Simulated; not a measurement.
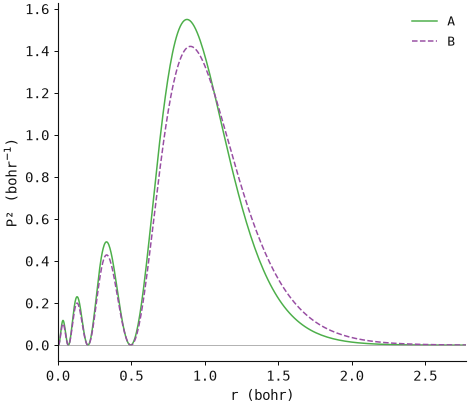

Two charge states of lead were computed: Pb¹¹⁺ in [Kr] 4d10 4f14 5s2 5p5 5d4 (5p1/2: 1, 5p3/2: 4, 5d3/2: 4); Pb⁵⁺ in [Xe] 4f14 5d9 (5d3/2: 3, 5d5/2: 6). Theory: Dirac Kohn-Sham, PBE, spin-unpolarised, spherical densities, finite nucleus (computed with the in-house radial solver).

The plot shows P² of the 5p3/2 orbital in both runs (large components where relativistic).

Question: Which curve belongs to which run?

Answer: A is Pb¹¹⁺ in [Kr] 4d10 4f14 5s2 5p5 5d4 (5p1/2: 1, 5p3/2: 4, 5d3/2: 4) (⟨r⟩ = 0.938 bohr, eigenvalue −259.9 eV); B is Pb⁵⁺ in [Xe] 4f14 5d9 (5d3/2: 3, 5d5/2: 6) (⟨r⟩ = 0.993 bohr, eigenvalue −138.6 eV). Fewer electrons screen less, so the orbital shrinks.

Cost: of two timed runs behind this, the shorter took 0.12 s of wall time and the longer 0.14 s, on one thread (processor not recorded).
